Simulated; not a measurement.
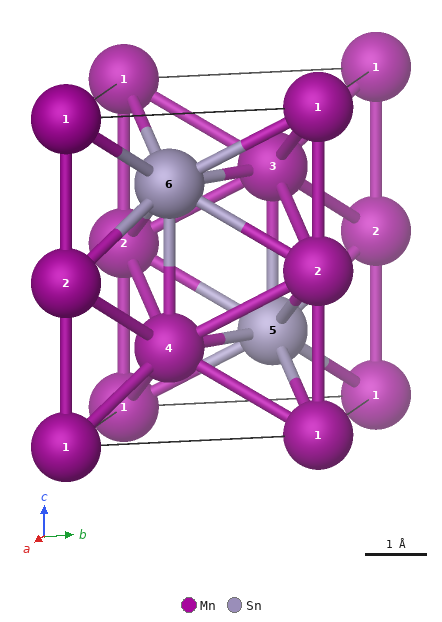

*The input geometry (ball-and-stick view of the cell of the calculation, seen slightly off an axis; atoms are numbered from 1 in the order of the input).*

Near neighbours in the crystal (not all of them lie inside the picture): Mn has 8 Mn at 2.75 to 2.88 Å and 6 Sn at 2.88 Å; Mn has 6 Mn at 2.88 Å and 5 Sn at 2.53 to 2.75 Å; Sn has 11 Mn at 2.53 to 2.88 Å.

**Mn$_{2}$Sn: geometry relaxation (part 1 of 3)**

The run: geometry relaxation of Mn$_{2}$Sn (6 atoms in the cell). Method and program: DFT PBE, scalar-relativistic, plane waves, PAW, spin-polarised.

The structure derives from an entry of the Crystallography Open Database. It belongs to a series of runs on one base structure; here: relaxed kmesh: [12, 12, 8] Gamma-centred. Figures and captions count atoms from 1; the log counts them from 0 in places.

Input file
```yaml
crystal:
  lattice:
    - [4.3799994507, 0.0, 0.0]
    - [-2.1899997253, 3.7931907929, 0.0]
    - [0.0, 0.0, 5.5]
  atoms:
    - { symbol: Mn, position: [0.0, 0.0, 0.0], spin: 3.34 }
    - { symbol: Mn, position: [0.0, 0.0, 0.5], spin: 3.34 }
    - { symbol: Mn, position: [0.3333333333, 0.6666666667, 0.75], spin: 3.08 }
    - { symbol: Mn, position: [0.6666666667, 0.3333333333, 0.25], spin: 3.08 }
    - { symbol: Sn, position: [0.3333333333, 0.6666666667, 0.25] }
    - { symbol: Sn, position: [0.6666666667, 0.3333333333, 0.75] }
basis:
  ecutwfc: 420
kpoints:
  mp_grid: { grid: [12, 12, 8] }
hamiltonian:
  xc: pbe
scf:
  occupations: { method: gaussian, width: 0.1 }
output:
  forces: true
  stress: true
  eigenvalues: true
  populations: true
magnetization:
  spin_polarized: true
relax:
  adjacent_minimum: "off"
  f_tol: 0.01
  max_steps: 60
  cell: { stress_tol: 0.05 }
```

Machine: 1 thread of Intel Xeon @ 2.70GHz, 189 GiB of memory available, shared host.

Launch command:
```bash
dft run input.yaml --threads 1 --pin off --max-ram 2560MiB --backend cpu --events-out ev --progress --plain --runs-dir out
```

Log
```
Engine: dft, x86_64-unknown-linux-gnu
Pseudopotentials: kind: paw
Pseudopotential: Mn, paw, valence charge 15, recommended cutoff 420 eV (normal), Mn.paw
Pseudopotential: Sn, paw, valence charge 14, recommended cutoff 420 eV (normal), Sn.paw
Functional definition: PBE
  parameter kappa = 0.804
  parameter beta = 0.06672455060314922
  exchange = pbe_x(kappa = kappa, mu = beta*pi^2/3)
  correlation = pbe_c(beta = beta)
Crystal: 6 atoms, lattice volume = 91.378 Å³
Basis set: ecut = 420 eV, 1813 PW (Γ), exchange–correlation on 60×60×80 points (8 copies of the dense FFT grid, shifted against one another)
Bands: 61, of which v1, the nominal top of the filled ones, is band 44 counted from 1 (43 counted from 0)
Symmetry: 24 space group operations
Space group: P63/mmc (ITA 194), of the structure as read, at distance tolerance 4.5e-5 Å
Magnetic group: BNS 194.263 (UNI 1493), of the structure as read, at distance tolerance 4.5e-5 Å
k-points: 95 of 1152
Non-local potential: Mn, projectors of the file, l = 0: 3, l = 1: 2, l = 2: 3, l = 3: 1
Non-local potential: Sn, projectors of the file, l = 0: 2, l = 1: 2, l = 2: 2, l = 3: 2
PAW form: soft (Blöchl's): semilocal exchange-correlation on the pseudo side does not see the compensation charge
PAW one-centre angular grid: Mn, 590 points (default); XC on 64 Gauss nodes
PAW one-centre angular grid: Sn, 590 points (default); XC on 64 Gauss nodes
Initial density: superposition of atomic densities (chi_scale 0.1, normalization cell)
Starting moments: Σ|m| = 12.84 μB on 4 of 6 sites
Initial wavefunctions: pseudopotential atomic-orbital guess
Functional: x = pbe(κ = 0.804, μ = 0.2195149727645171), c = pbe(β = 0.06672455060314922)
iter 1 solved again at ethr=1.21e-3 eV; its pass at ethr=3.10e-3 eV (dr2=1.07e0 eV) is discarded
SCF iter   1: F=—  HF=-27639.413942 eV  |F-HF|=—  |Δ(HF+E_count)|=         —  Δρ=2.37e-2 (↑1.84e-2 ↓2.37e-2)  dr2=1.07e0  dr2_m=1.32e-1  M=11.939 μB ∫|m|=12.424 μB  β_m=0.30  ethr=1.21e-3  ⟨swp⟩=1.7  Hψ=59219  notcnv=0
Mixer restart at iter 1: flushing history
preconditioner: auto → Kerker (q_TF=auto, 2.711 Å⁻¹)  [metal: Δε(μ)=0.007 eV  Ē_g=13.249 eV  σ=0.100 eV  W_gap=0.04  n_scr=22 (ndim 8)  ℏωp=29.1 eV  f_vac=0.000  D(μ)=3.91/eV (n_scr^D=22)]
spin=Collinear: Kerker preconditioning applied to the charge; magnetization (m = ρ↑ − ρ↓) channel mixes plain (no charge-response kernel on spin).
SCF iter   2: F=—  HF=-27639.939378 eV  |F-HF|=—  |Δ(HF+E_count)|=   5.25e-1  Δρ=1.58e-2 (↑1.51e-2 ↓1.58e-2)  dr2=6.25e-1  dr2_m=9.02e-2  M=12.002 μB ∫|m|=12.552 μB  β_m=0.46  ethr=1.21e-3  ⟨swp⟩=2.0  Hψ=14776  notcnv=0  defer=1
SCF iter   3: F=—  HF=-27641.345084 eV  |F-HF|=—  |Δ(HF+E_count)|=    1.41e0  Δρ=1.48e-2 (↑1.48e-2 ↓1.13e-2)  dr2=6.21e-1  dr2_m=3.73e-2  M=11.973 μB ∫|m|=12.591 μB  β_m=0.70  ethr=7.11e-4  ⟨swp⟩=2.0  Hψ=14991  notcnv=0  defer=169
SCF iter   4: F=—  HF=-27642.500794 eV  |F-HF|=—  |Δ(HF+E_count)|=    1.16e0  Δρ=5.11e-3 (↑4.73e-3 ↓5.11e-3)  dr2=1.57e-1  dr2_m=4.55e-4  M=11.828 μB ∫|m|=12.537 μB  β_m=0.86  ethr=7.06e-4  ⟨swp⟩=3.0  Hψ=19697  notcnv=0  defer=955
SCF iter   5: F=—  HF=-27642.462222 eV  |F-HF|=—  |Δ(HF+E_count)|=         —  Δρ=6.83e-3 (↑6.83e-3 ↓2.07e-3)  dr2=4.74e-2  dr2_m=5.23e-3  M=11.717 μB ∫|m|=12.420 μB  β_m=0.86  ethr=1.79e-4  ⟨swp⟩=2.0  Hψ=17671  notcnv=0  defer=1032
Mixer restart at iter 5: flushing history
SCF iter   6: F=—  HF=-27642.482013 eV  |F-HF|=—  |Δ(HF+E_count)|=   1.98e-2  Δρ=5.34e-3 (↑5.34e-3 ↓1.68e-3)  dr2=2.16e-2  dr2_m=5.42e-3  M=11.809 μB ∫|m|=12.519 μB  β_m=0.68  ethr=5.39e-5  ⟨swp⟩=2.0  Hψ=23043  notcnv=0  defer=1038
SCF iter   7: F=—  HF=-27642.471429 eV  |F-HF|=—  |Δ(HF+E_count)|=   1.06e-2  Δρ=1.08e-3 (↑1.08e-3 ↓9.29e-4)  dr2=2.55e-3  dr2_m=1.86e-4  M=11.777 μB ∫|m|=12.481 μB  β_m=0.81  ethr=2.46e-5  ⟨swp⟩=2.0  Hψ=21435  notcnv=0  defer=1036
SCF iter   8: F=—  HF=-27642.471824 eV  |F-HF|=—  |Δ(HF+E_count)|=   3.95e-4  Δρ=4.81e-4 (↑4.81e-4 ↓3.00e-4)  dr2=3.67e-4  dr2_m=4.03e-5  M=11.793 μB ∫|m|=12.498 μB  β_m=0.80  ethr=2.90e-6  ⟨swp⟩=2.0  Hψ=18718  notcnv=0  defer=1032
SCF iter   9: F=—  HF=-27642.471825 eV  |F-HF|=—  |Δ(HF+E_count)|=   1.11e-6  Δρ=6.25e-4 (↑6.25e-4 ↓1.43e-4)  dr2=2.19e-4  dr2_m=8.42e-5  M=11.801 μB ∫|m|=12.507 μB  β_m=0.69  ethr=4.18e-7  ⟨swp⟩=2.0  Hψ=18611  notcnv=0  defer=1032
SCF iter  10: F=—  HF=-27642.471769 eV  |F-HF|=—  |Δ(HF+E_count)|=   5.54e-5  Δρ=7.66e-5 (↑7.66e-5 ↓3.89e-5)  dr2=2.42e-6  dr2_m=2.20e-6  M=11.796 μB ∫|m|=12.502 μB  β_m=0.85  ethr=2.49e-7  ⟨swp⟩=2.0  Hψ=17972  notcnv=0  defer=1032
SCF iter  11: F=—  HF=-27642.471769 eV  |F-HF|=—  |Δ(HF+E_count)|=   7.58e-7  Δρ=1.96e-5 (↑1.96e-5 ↓1.70e-5)  dr2=9.69e-7  dr2_m=8.81e-9  M=11.796 μB ∫|m|=12.502 μB  β_m=0.84  ethr=2.75e-9  ⟨swp⟩=2.0  Hψ=19701  notcnv=0  defer=1032
SCF iter  12: F=—  HF=-27642.471769 eV  |F-HF|=—  |Δ(HF+E_count)|=   1.29e-7  Δρ=1.07e-5 (↑4.65e-6 ↓1.07e-5)  dr2=1.54e-7  dr2_m=2.30e-8  M=11.796 μB ∫|m|=12.502 μB  β_m=0.92  ethr=1.10e-9  ⟨swp⟩=2.4  Hψ=16887  notcnv=0  defer=1032
SCF iter  13: F=—  HF=-27642.471769 eV  |F-HF|=—  |Δ(HF+E_count)|=   2.18e-8  Δρ=2.48e-6 (↑2.48e-6 ↓2.30e-6)  dr2=1.72e-8  dr2_m=7.09e-10  M=11.796 μB ∫|m|=12.502 μB  β_m=0.96  ethr=1.75e-10  ⟨swp⟩=1.8  Hψ=13931  notcnv=0  defer=1032
SCF iter  14: F=-27642.471769 eV  HF=-27642.471769 eV  |F-HF|=6.42e-8  |Δ(HF+E_count)|=   9.52e-9  Δρ=5.06e-6 (↑2.92e-6 ↓5.06e-6)  dr2=6.95e-8  dr2_m=1.33e-9  M=11.796 μB ∫|m|=12.502 μB  ethr=1.96e-11  ⟨swp⟩=8.1  Hψ=48414  notcnv=0
SCF 1 converged in 14 iterations: F = -27642.471769 eV  dr2 = 6.95e-8
  greatest PAW one-centre occupation: 1.002 electrons in one spin orbital (limit 2), on the Mn atom at site 3 (counted from 0), in its partial waves of l = 1
relax step   1: F+E_penalty+E_count = -27642.47176877 eV  Δ(F+E_penalty+E_count) = +0.000e0 eV  max|allowed force component| = 2.005e-17 eV/Å  Δτ_max = 0.0000 Å  P = +6.773 GPa  Ω = 91.378 Å³  (14 SCF iters, dr2 threshold 1.00e-7 eV, accepted)
Crystal: 6 atoms, lattice volume = 97.308 Å³
Basis set: ecut = 420 eV, 1873 PW (Γ), exchange–correlation on 60×60×80 points (8 copies of the dense FFT grid, shifted against one another)
Initial density: handed on by an earlier stage of this run
Starting moments: Σ|m| = 12.84 μB on 4 of 6 sites; this step starts from the density that it was given
Initial wavefunctions: those handed on with the density
iter 1 solved again at ethr=5.20e-5 eV; its pass at ethr=3.10e-3 eV (dr2=4.58e-2 eV) is discarded
SCF iter   1: F=—  HF=-27642.605539 eV  |F-HF|=—  |Δ(HF+E_count)|=         —  Δρ=1.41e-2 (↑1.41e-2 ↓8.72e-3)  dr2=4.74e-2  dr2_m=1.09e-1  M=12.267 μB ∫|m|=13.108 μB  β_m=0.30  ethr=5.20e-5  ⟨swp⟩=2.1  Hψ=65792  notcnv=0
preconditioner: auto → Kerker (q_TF=auto, 2.683 Å⁻¹)  [metal: Δε(μ)=0.006 eV  Ē_g=13.348 eV  σ=0.100 eV  W_gap=0.03  n_scr=22 (ndim 8)  ℏωp=28.2 eV  f_vac=0.000  D(μ)=3.51/eV (n_scr^D=22)]
spin=Collinear: Kerker preconditioning applied to the charge; magnetization (m = ρ↑ − ρ↓) channel mixes plain (no charge-response kernel on spin).
SCF iter   2: F=—  HF=-27642.595458 eV  |F-HF|=—  |Δ(HF+E_count)|=   1.01e-2  Δρ=8.08e-3 (↑8.08e-3 ↓6.65e-3)  dr2=1.85e-2  dr2_m=4.56e-2  M=12.250 μB ∫|m|=13.086 μB  β_m=0.54  ethr=5.20e-5  ⟨swp⟩=1.8  Hψ=13916  notcnv=0
SCF iter   3: F=—  HF=-27642.608761 eV  |F-HF|=—  |Δ(HF+E_count)|=   1.33e-2  Δρ=2.53e-3 (↑2.53e-3 ↓2.19e-3)  dr2=4.84e-3  dr2_m=4.30e-3  M=12.276 μB ∫|m|=13.107 μB  β_m=0.63  ethr=2.10e-5  ⟨swp⟩=2.0  Hψ=16174  notcnv=0
SCF iter   4: F=—  HF=-27642.609021 eV  |F-HF|=—  |Δ(HF+E_count)|=   2.60e-4  Δρ=6.01e-4 (↑6.01e-4 ↓4.73e-4)  dr2=1.59e-3  dr2_m=6.56e-5  M=12.281 μB ∫|m|=13.110 μB  β_m=0.81  ethr=5.50e-6  ⟨swp⟩=2.3  Hψ=16416  notcnv=0
SCF iter   5: F=—  HF=-27642.608472 eV  |F-HF|=—  |Δ(HF+E_count)|=   5.48e-4  Δρ=4.67e-4 (↑4.67e-4 ↓2.59e-4)  dr2=2.68e-4  dr2_m=3.32e-5  M=12.284 μB ∫|m|=13.116 μB  β_m=0.91  ethr=1.80e-6  ⟨swp⟩=2.0  Hψ=14922  notcnv=0
SCF iter   6: F=—  HF=-27642.608573 eV  |F-HF|=—  |Δ(HF+E_count)|=   1.01e-4  Δρ=2.29e-4 (↑2.29e-4 ↓1.71e-4)  dr2=1.20e-4  dr2_m=1.21e-6  M=12.282 μB ∫|m|=13.113 μB  β_m=0.93  ethr=3.05e-7  ⟨swp⟩=2.1  Hψ=16514  notcnv=0
SCF iter   7: F=—  HF=-27642.608580 eV  |F-HF|=—  |Δ(HF+E_count)|=   6.58e-6  Δρ=1.06e-4 (↑1.06e-4 ↓3.52e-5)  dr2=1.12e-5  dr2_m=2.20e-6  M=12.277 μB ∫|m|=13.108 μB  β_m=0.92  ethr=1.37e-7  ⟨swp⟩=2.0  Hψ=18338  notcnv=0
SCF iter   8: F=—  HF=-27642.608578 eV  |F-HF|=—  |Δ(HF+E_count)|=   1.44e-6  Δρ=3.82e-5 (↑3.82e-5 ↓1.42e-5)  dr2=8.07e-7  dr2_m=4.49e-7  M=12.277 μB ∫|m|=13.108 μB  β_m=0.96  ethr=1.27e-8  ⟨swp⟩=2.2  Hψ=14649  notcnv=0
SCF iter   9: F=-27642.608578 eV  HF=-27642.608578 eV  |F-HF|=2.26e-8  |Δ(HF+E_count)|=   2.65e-7  Δρ=3.69e-6 (↑3.02e-6 ↓3.69e-6)  dr2=3.56e-8  dr2_m=1.78e-9  M=12.277 μB ∫|m|=13.108 μB  ethr=6.82e-10  ⟨swp⟩=3.8  Hψ=45543  notcnv=0
SCF 2 converged in 9 iterations: F = -27642.608578 eV  dr2 = 3.56e-8
  greatest PAW one-centre occupation: 1.002 electrons in one spin orbital (limit 2), on the Mn atom at site 1 (counted from 0), in its partial waves of l = 1
relax step   2: F+E_penalty+E_count = -27642.60857821 eV  Δ(F+E_penalty+E_count) = -1.368e-1 eV  max|allowed force component| = 7.710e-17 eV/Å  Δτ_max = 0.0000 Å  P = -0.961 GPa  Ω = 97.308 Å³  energy of the carried Pulay correction = -3.175e-3 eV  (9 SCF iters, dr2 threshold 6.00e-7 eV, accepted)
Crystal: 6 atoms, lattice volume = 96.523 Å³
iter 1 solved again at ethr=2.12e-6 eV; its pass at ethr=3.10e-3 eV (dr2=1.87e-3 eV) is discarded
SCF iter   1: F=—  HF=-27642.611976 eV  |F-HF|=—  |Δ(HF+E_count)|=         —  Δρ=2.06e-3 (↑2.06e-3 ↓1.05e-3)  dr2=1.20e-3  dr2_m=2.00e-3  M=12.209 μB ∫|m|=13.024 μB  β_m=0.65  ethr=2.12e-6  ⟨swp⟩=2.0  Hψ=49038  notcnv=0
preconditioner: auto → Kerker (q_TF=auto, 2.265 Å⁻¹)  [metal: Δε(μ)=0.008 eV  Ē_g=13.360 eV  σ=0.100 eV  W_gap=0.04  n_scr=20 (ndim 8)  ℏωp=28.3 eV  f_vac=0.000  D(μ)=3.40/eV (n_scr^D=22)]
spin=Collinear: Kerker preconditioning applied to the charge; magnetization (m = ρ↑ − ρ↓) channel mixes plain (no charge-response kernel on spin).
SCF iter   2: F=—  HF=-27642.611553 eV  |F-HF|=—  |Δ(HF+E_count)|=   4.23e-4  Δρ=4.77e-4 (↑2.76e-4 ↓4.77e-4)  dr2=3.04e-4  dr2_m=3.98e-5  M=12.220 μB ∫|m|=13.038 μB  β_m=0.48  ethr=1.37e-6  ⟨swp⟩=2.0  Hψ=18630  notcnv=0
SCF iter   3: F=—  HF=-27642.611793 eV  |F-HF|=—  |Δ(HF+E_count)|=   2.40e-4  Δρ=3.42e-4 (↑2.92e-4 ↓3.42e-4)  dr2=5.61e-5  dr2_m=8.25e-5  M=12.213 μB ∫|m|=13.030 μB  β_m=0.65  ethr=3.46e-7  ⟨swp⟩=2.0  Hψ=19201  notcnv=0
SCF iter   4: F=—  HF=-27642.612048 eV  |F-HF|=—  |Δ(HF+E_count)|=   2.56e-4  Δρ=1.23e-4 (↑8.53e-5 ↓1.23e-4)  dr2=5.19e-5  dr2_m=1.46e-6  M=12.209 μB ∫|m|=13.027 μB  β_m=0.83  ethr=6.37e-8  ⟨swp⟩=2.0  Hψ=15320  notcnv=0
SCF iter   5: F=—  HF=-27642.612077 eV  |F-HF|=—  |Δ(HF+E_count)|=   2.84e-5  Δρ=1.22e-4 (↑1.22e-4 ↓5.23e-5)  dr2=1.35e-5  dr2_m=2.58e-6  M=12.202 μB ∫|m|=13.019 μB  β_m=0.91  ethr=5.90e-8  ⟨swp⟩=2.1  Hψ=19776  notcnv=0
SCF iter   6: F=—  HF=-27642.612090 eV  |F-HF|=—  |Δ(HF+E_count)|=   1.33e-5  Δρ=3.79e-5 (↑3.79e-5 ↓2.17e-5)  dr2=1.36e-6  dr2_m=3.93e-7  M=12.204 μB ∫|m|=13.021 μB  β_m=0.96  ethr=1.54e-8  ⟨swp⟩=2.5  Hψ=19958  notcnv=0
SCF iter   7: F=—  HF=-27642.612091 eV  |F-HF|=—  |Δ(HF+E_count)|=   9.63e-7  Δρ=1.74e-5 (↑1.74e-5 ↓1.02e-5)  dr2=9.90e-8  dr2_m=1.46e-7  M=12.205 μB ∫|m|=13.022 μB  β_m=0.98  ethr=1.55e-9  ⟨swp⟩=2.0  Hψ=19041  notcnv=0
SCF iter   8: F=-27642.612091 eV  HF=-27642.612091 eV  |F-HF|=3.55e-7  |Δ(HF+E_count)|=   5.71e-8  Δρ=1.04e-5 (↑1.04e-5 ↓8.03e-6)  dr2=3.39e-7  dr2_m=2.28e-9  M=12.205 μB ∫|m|=13.022 μB  ethr=1.13e-10  ⟨swp⟩=2.1  Hψ=40094  notcnv=0
SCF 3 converged in 8 iterations: F = -27642.612091 eV  dr2 = 3.39e-7
relax step   3: F+E_penalty+E_count = -27642.61209059 eV  Δ(F+E_penalty+E_count) = -3.512e-3 eV  max|allowed force component| = 4.318e-17 eV/Å  Δτ_max = 0.0000 Å  P = -0.167 GPa  Ω = 96.523 Å³  energy of the carried Pulay correction = -2.770e-3 eV  (8 SCF iters, dr2 threshold 6.00e-7 eV, accepted)
Crystal: 6 atoms, lattice volume = 96.356 Å³
iter 1 solved again at ethr=9.96e-8 eV; its pass at ethr=3.10e-3 eV (dr2=8.76e-5 eV) is discarded
SCF iter   1: F=—  HF=-27642.612262 eV  |F-HF|=—  |Δ(HF+E_count)|=         —  Δρ=4.44e-4 (↑4.44e-4 ↓2.27e-4)  dr2=5.42e-5  dr2_m=9.39e-5  M=12.191 μB ∫|m|=13.004 μB  β_m=0.65  ethr=9.96e-8  ⟨swp⟩=2.0  Hψ=47321  notcnv=0
preconditioner: auto → Kerker (q_TF=auto, 2.265 Å⁻¹)  [metal: Δε(μ)=0.009 eV  Ē_g=13.369 eV  σ=0.100 eV  W_gap=0.05  n_scr=20 (ndim 8)  ℏωp=28.3 eV  f_vac=0.000  D(μ)=3.35/eV (n_scr^D=22)]
spin=Collinear: Kerker preconditioning applied to the charge; magnetization (m = ρ↑ − ρ↓) channel mixes plain (no charge-response kernel on spin).
SCF iter   2: F=—  HF=-27642.612238 eV  |F-HF|=—  |Δ(HF+E_count)|=   2.40e-5  Δρ=1.04e-4 (↑5.68e-5 ↓1.04e-4)  dr2=1.41e-5  dr2_m=1.84e-6  M=12.193 μB ∫|m|=13.007 μB  β_m=0.48  ethr=6.16e-8  ⟨swp⟩=2.0  Hψ=18770  notcnv=0
SCF iter   3: F=—  HF=-27642.612249 eV  |F-HF|=—  |Δ(HF+E_count)|=   1.14e-5  Δρ=7.61e-5 (↑6.42e-5 ↓7.61e-5)  dr2=2.58e-6  dr2_m=4.08e-6  M=12.191 μB ∫|m|=13.005 μB  β_m=0.67  ethr=1.60e-8  ⟨swp⟩=2.0  Hψ=19104  notcnv=0
SCF iter   4: F=—  HF=-27642.612262 eV  |F-HF|=—  |Δ(HF+E_count)|=   1.23e-5  Δρ=2.55e-5 (↑2.00e-5 ↓2.55e-5)  dr2=2.49e-6  dr2_m=5.93e-8  M=12.190 μB ∫|m|=13.004 μB  β_m=0.83  ethr=2.93e-9  ⟨swp⟩=2.0  Hψ=15009  notcnv=0
SCF iter   5: F=—  HF=-27642.612263 eV  |F-HF|=—  |Δ(HF+E_count)|=   1.26e-6  Δρ=2.40e-5 (↑2.40e-5 ↓9.46e-6)  dr2=4.66e-7  dr2_m=1.06e-7  M=12.189 μB ∫|m|=13.003 μB  β_m=0.92  ethr=2.83e-9  ⟨swp⟩=2.0  Hψ=19483  notcnv=0
SCF iter   6: F=—  HF=-27642.612263 eV  |F-HF|=—  |Δ(HF+E_count)|=   4.54e-7  Δρ=5.41e-6 (↑5.41e-6 ↓4.12e-6)  dr2=4.61e-8  dr2_m=7.50e-9  M=12.189 μB ∫|m|=13.003 μB  β_m=0.87  ethr=5.30e-10  ⟨swp⟩=2.0  Hψ=19222  notcnv=0
SCF iter   7: F=-27642.612263 eV  HF=-27642.612263 eV  |F-HF|=6.82e-8  |Δ(HF+E_count)|=   2.66e-8  Δρ=6.62e-6 (↑1.23e-6 ↓6.62e-6)  dr2=7.89e-8  dr2_m=1.10e-8  M=12.190 μB ∫|m|=13.003 μB  ethr=5.24e-11  ⟨swp⟩=2.6  Hψ=41397  notcnv=0
SCF 4 converged in 7 iterations: F = -27642.612263 eV  dr2 = 7.89e-8
  greatest PAW one-centre occupation: 1.002 electrons in one spin orbital (limit 2), on the Mn atom at site 0 (counted from 0), in its partial waves of l = 1
relax step   4: F+E_penalty+E_count = -27642.61226336 eV  Δ(F+E_penalty+E_count) = -1.728e-4 eV  max|allowed force component| = 4.472e-17 eV/Å  Δτ_max = 0.0000 Å  P = +0.004 GPa  Ω = 96.356 Å³  energy of the carried Pulay correction = -2.684e-3 eV  (7 SCF iters, dr2 threshold 8.53e-8 eV, accepted)
Basis set: ecut = 420 eV, 1873 PW (Γ), exchange–correlation on 64×64×80 points (8 copies of the dense FFT grid, shifted against one another)
Initial wavefunctions: pseudopotential atomic-orbital guess (no wavefunctions were taken with the density)
iter 1 solved again at ethr=1.08e-8 eV; its pass at ethr=3.10e-3 eV (dr2=9.54e-6 eV) is discarded
```

Run time: the PBE cell relaxation behind this (6 atoms in its input) took 6.7 min of wall time on one thread of Intel Xeon at 2.7 GHz. The machine was shared with other jobs. The program was a development build.
